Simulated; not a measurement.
# V2H: symmetry broken, then relaxed, part 2 of 2

This session takes V2H and sets out to disturb the structure and relax it again and break the symmetry and see whether a relaxation comes back.

DFT PBE, scalar-relativistic, plane waves, PAW. Earlier steps stand in the parts before.

## 8. The disturbed cell, one point

The COD entry's cell or inner coordinates are ideal or old and differ from later refinements, so a difference from it is no clean test against experiment.

input.yaml reads:

```yaml
crystal:
  lattice:
    - [2.3070863434, -1.4753389493, 0.0742770494]
    - [2.2017033826, 1.3221009541, -0.157132414]
    - [-0.5153684584, -0.3295175392, 4.4465206945]
  atoms:
    - { symbol: V, position: [0.7386278548, 0.8100775519, 0.6998524198] }
    - { symbol: V, position: [0.2641340904, 0.2655073564, 0.2230370743] }
    - { symbol: H, position: [0.4972380548, 0.4244150917, 0.0771105059] }
basis:
  ecutwfc: 420
kpoints:
  mp_grid: { grid: [14, 14, 8] }
hamiltonian:
  xc: pbe
scf:
  occupations: { method: gaussian, width: 0.15 }
output:
  forces: true
  stress: true
  eigenvalues: true
```

Command:

```
$ dft run input.yaml --threads 1 --pin off --max-ram 2560MiB --backend cpu --events-out ev --progress --plain --runs-dir out
```

Log, cut to the lines that bear on the results:

```text
Warning: RAYON_NUM_THREADS=1 ignored (pool sized by the plan → 1); use --threads N
[...]
Pseudopotentials: kind: paw
Pseudopotential: V, paw, valence charge 13, recommended cutoff 420 eV (normal), V.paw
Pseudopotential: H, paw, valence charge 1, recommended cutoff 420 eV (normal), H.paw
Functional definition: PBE
[...]
Crystal: 3 atoms, lattice volume = 27.764 Å³
Basis set: ecut = 420 eV, 557 PW (Γ), exchange–correlation on 40×36×64 points (8 copies of the dense FFT grid, shifted against one another)
Bands: 18, of which v1, the nominal top of the filled ones, is band 14 counted from 1 (13 counted from 0)
Symmetry: 1 space group operations
Space group: P1 (ITA 1), of the structure as read, at distance tolerance 3.0e-5 Å
k-points: 788 of 1568 (time reversal used)
[...]
SCF iter   1: F=—  HF=-5837.498078 eV  |F-HF|=—  |Δ(HF+E_count)|=         —  Δρ=2.64e-2  dr2=3.51e-1  ethr=1.77e-3  ⟨swp⟩=3.5  Hψ=49994  notcnv=0
[...]
SCF iter   8: F=-5837.479571 eV  HF=-5837.479571 eV  |F-HF|=2.40e-9  |Δ(HF+E_count)|=   4.33e-8  Δρ=1.07e-5  dr2=1.32e-8  ethr=3.70e-10  ⟨swp⟩=4.6  Hψ=43563  notcnv=0
[...]
SCF converged after 8 iterations
Free energy (F): -5837.479571 eV
[...]
E sigma→0 (E₀):  -5837.469231 eV
Entropy (-TS):   -0.020681 eV (-6.894 meV/atom)
Fermi energy:    16.756946 eV
[...]
--- Forces (eV/Å), atoms counted from 1 ---
  atom   1  V      0.20062101    -0.10153256     0.44565659
  atom   2  V    -13.75823017     1.48308466     8.46027004
  atom   3  H     13.55761194    -1.38155024    -8.90591146
[...]
--- Stress (GPa, compression-positive) ---
       71.388700      -9.233705     -47.318873
       -9.233703      10.715333       7.177335
      -47.318864       7.177336      33.779131
  P = ⅓ Tr σ = 38.6277 GPa (386.277 kbar)
--- Band table (eV; the first three rows and the last of 788) ---
  k-point 0: bands = ["-47.1828", "-46.8650", "-21.5374", "-20.7204", "-20.6272", "-20.5512", "-20.4284", "-20.2173", "7.8461", "12.9157", "15.2698", "15.6326", "16.1657", "17.2126", "17.3619", "17.5462", "18.3688", "19.1385"]
[...]
```

Wall time 31 s (1 thread of Arm Neoverse V2, shared host); peak memory 0.66 GiB.

## 9. Relaxing from there

Changes to input.yaml since step 8:

```diff
@@ -21 +21,5 @@
   eigenvalues: true
+relax:
+  adjacent_minimum: "off"
+  f_tol: 0.01
+  max_steps: 80
```

Command:

```
$ dft run input.yaml --threads 1 --pin off --max-ram 2560MiB --backend cpu --events-out ev --progress --plain --runs-dir out
```

Log, cut to the lines that bear on the results:

```text
Warning: output.stress: scf.convergence.dr2_threshold = 1e-7 eV (the SCF's general default) is looser than the 3e-10 eV advised for a printed stress (1e-10 eV for each atom of the cell: 3). What an SCF threshold leaves in a stress goes as its square root, and in the free energy as the [...]
Warning: RAYON_NUM_THREADS=1 ignored (pool sized by the plan → 1); use --threads N
[...]
[... 4 set-up lines as earlier in the session ...]
[...]
Crystal: 3 atoms, lattice volume = 27.764 Å³
Basis set: ecut = 420 eV, 557 PW (Γ), exchange–correlation on 40×36×64 points (8 copies of the dense FFT grid, shifted against one another)
Bands: 18, of which v1, the nominal top of the filled ones, is band 14 counted from 1 (13 counted from 0)
[... 2 set-up lines as earlier in the session ...]
[...]
Entropy (-TS):   -0.018779 eV (-6.260 meV/atom)
Fermi energy:    16.901257 eV
[...]
--- Forces (eV/Å), atoms counted from 1 ---
  atom   1  V      0.00038948    -0.00136841    -0.00385095
  atom   2  V      0.00053427     0.00048804     0.00389102
  atom   3  H     -0.00092469     0.00088136    -0.00003954
[...]
--- Stress (GPa, compression-positive) ---
        4.375864      -1.038861       1.214039
       -1.038860      17.660700       6.076500
        1.214042       6.076501       9.648608
  P = ⅓ Tr σ = 10.5617 GPa (105.617 kbar)
--- Band table (eV; the first three rows and the last of 788) ---
  k-point 0: bands = ["-47.0510", "-46.8244", "-21.3857", "-20.5835", "-20.4899", "-20.3903", "-20.3383", "-20.1877", "7.3652", "13.2904", "15.1956", "16.0706", "16.3680", "17.2623", "17.5507", "17.7872", "18.4589", "19.2092"]
[...]
--- Relaxed structure (8 steps of the walk, 7 accepted, 0 SCFs on fresh bases) ---
  F+E_penalty+E_count = -5840.99352901 eV   max|allowed force component| = 3.891e-3 eV/Å
  atoms:
    - { symbol: V, position: [0.7186203652840413, 0.7906012865046829, 0.7229298059687856] }
    - { symbol: V, position: [0.20000819297417038, 0.24136926940030967, 0.2532583282268886] }
    - { symbol: H, position: [0.5813714417417887, 0.46802944409500785, 0.02381186580432579] }
```

Wall time 5 min (1 thread of Arm Neoverse V2, shared host); peak memory 0.7 GiB.

The steps of the relaxation:

```csv
step,E - E(step 1) (eV/cell),largest force component (eV/Å)
1,0.0000,13.7583
2,-2.3226,5.9674
3,-3.1466,1.6463
4,-3.4621,0.8520
5,-3.3148,1.0209
6,-3.5135,0.0534
7,-3.5139,0.0258
8,-3.5140,0.0039
```

Step 1 is the start. Step 5 was tried and not accepted.

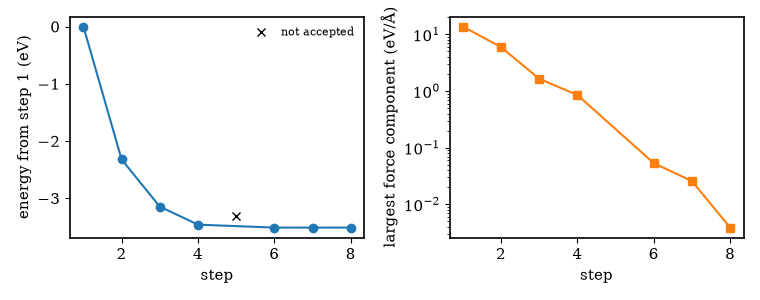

Energy and largest force along the relaxation.

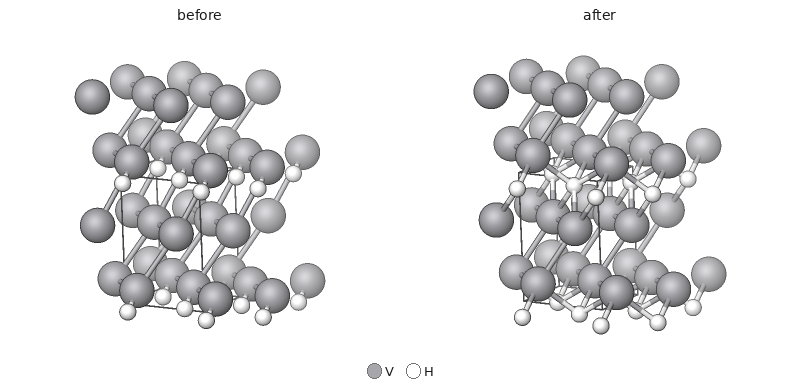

The structure before (left) and after (right) the relaxation, drawn at the same scale.

## 10. The disturbance

All atoms moved at random, sigma 0.02 Å a component, cell strained at random, sigma 0.01. Displacements in the unstrained cell, with the mean shift removed:

```csv
atom,ux (Å),uy (Å),uz (Å)
V1,0.006,0.004,0.012
V2,-0.036,-0.005,-0.011
H3,0.030,0.001,-0.002
```

Strain (xx, yy, zz, yz, xz, xy; engineering shear): (-0.0026, -0.0006, -0.0121, 0.0387, -0.0006, -0.0165).

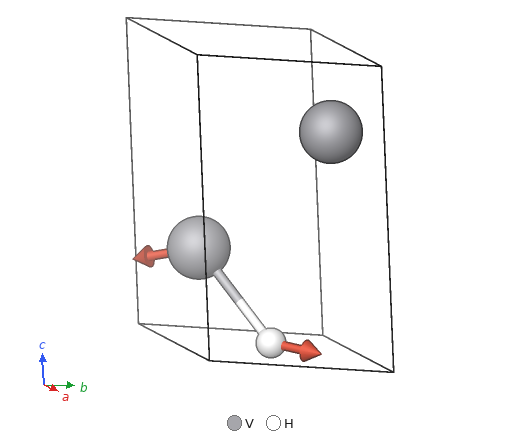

The displacements as arrows, enlarged. Each atom of the cell is drawn once.

## 11. Single point of the disturbed structure

input.yaml reads:

```yaml
crystal:
  lattice:
    - [2.2237569577, -1.494238743, -0.0610868097]
    - [2.1994061916, 1.4564180722, -0.0039295599]
    - [-0.4891789393, 0.0897340097, 4.3734282405]
  atoms:
    - { symbol: V, position: [0.7706232181, 0.7731817333, 0.7349006537] }
    - { symbol: V, position: [0.2229434959, 0.2196958477, 0.2653556896] }
    - { symbol: H, position: [0.5064332859, 0.507122419, -0.0002563433] }
basis:
  ecutwfc: 420
kpoints:
  mp_grid: { grid: [14, 14, 8] }
hamiltonian:
  xc: pbe
scf:
  occupations: { method: gaussian, width: 0.15 }
output:
  forces: true
  stress: true
  eigenvalues: true
```

Command:

```
$ dft run input.yaml --threads 1 --pin off --max-ram 2560MiB --backend cpu --events-out ev --progress --plain --runs-dir out
```

Log, cut to the lines that bear on the results:

```text
Warning: RAYON_NUM_THREADS=1 ignored (pool sized by the plan → 1); use --threads N
[...]
[... 4 set-up lines as earlier in the session ...]
[...]
Crystal: 3 atoms, lattice volume = 28.480 Å³
Basis set: ecut = 420 eV, 565 PW (Γ), exchange–correlation on 36×36×60 points (8 copies of the dense FFT grid, shifted against one another)
Bands: 18, of which v1, the nominal top of the filled ones, is band 14 counted from 1 (13 counted from 0)
[... 2 set-up lines as earlier in the session ...]
k-points: 788 of 1568 (time reversal used)
[...]
SCF iter   1: F=—  HF=-5841.108227 eV  |F-HF|=—  |Δ(HF+E_count)|=         —  Δρ=3.78e-3  dr2=1.80e-3  ethr=1.77e-3  ⟨swp⟩=3.1  Hψ=48912  notcnv=0
[...]
SCF iter   6: F=-5841.109022 eV  HF=-5841.109022 eV  |F-HF|=2.45e-8  |Δ(HF+E_count)|=   1.44e-7  Δρ=1.11e-5  dr2=4.25e-8  ethr=3.70e-10  ⟨swp⟩=2.3  Hψ=47699  notcnv=0
[...]
SCF converged after 6 iterations
Free energy (F): -5841.109022 eV
[...]
E sigma→0 (E₀):  -5841.097047 eV
Entropy (-TS):   -0.023950 eV (-7.983 meV/atom)
Fermi energy:    16.341691 eV
[...]
--- Forces (eV/Å), atoms counted from 1 ---
  atom   1  V     -0.01872047    -0.05050431    -0.33248746
  atom   2  V      0.37591204     0.03706528     0.06458491
  atom   3  H     -0.35718150     0.01343753     0.26791509
[...]
--- Stress (GPa, compression-positive) ---
        2.315883       1.294854      -0.635377
        1.294846       1.917874      -1.974705
       -0.635341      -1.974714       5.212972
  P = ⅓ Tr σ = 3.1489 GPa (31.489 kbar)
--- Band table (eV; the first three rows and the last of 788) ---
  k-point 0: bands = ["-47.5589", "-47.3759", "-21.7701", "-21.1624", "-20.9930", "-20.9559", "-20.9306", "-20.8657", "7.0084", "12.8921", "14.9541", "15.3072", "16.2643", "16.5003", "17.0340", "17.6814", "17.9477", "18.5500"]
[...]
```

It took 28 s on 1 thread of Arm Neoverse V2, shared host; peak memory 0.67 GiB.

## 12. What came out

This closing draws on all 2 parts.

```
                                                                                      quantity                                  value
                               cost of the disturbance (symmetry broken, then relaxed, step 4)                           4.4 meV/atom
             end of the relaxation, from the reference (symmetry broken, then relaxed, step 4)                          +1.4 meV/atom
                                     final space group (symmetry broken, then relaxed, step 4)  P1 (tolerance 0.05 Å; reference C2/m)
                               cost of the disturbance (symmetry broken, then relaxed, step 7)                        1219.7 meV/atom
             end of the relaxation, from the reference (symmetry broken, then relaxed, step 7)                         +48.4 meV/atom
                                     final space group (symmetry broken, then relaxed, step 7)  P1 (tolerance 0.05 Å; reference C2/m)
step 3, run with starting moments, dr2_threshold 1.0e-09, spin_polarized true (against step 2)                           0.0 meV/atom
```

Symmetry broken, then relaxed, step 4: it ends within 1.5 meV/atom of the reference, but with atoms at other places. Symmetry broken, then relaxed, step 7: it ends 48.4 meV/atom above the reference, since the strained cell was held fixed. Where forces pass 15 eV/Å atoms stand far too close, the PAW spheres overlap strongly and those numbers are rough.
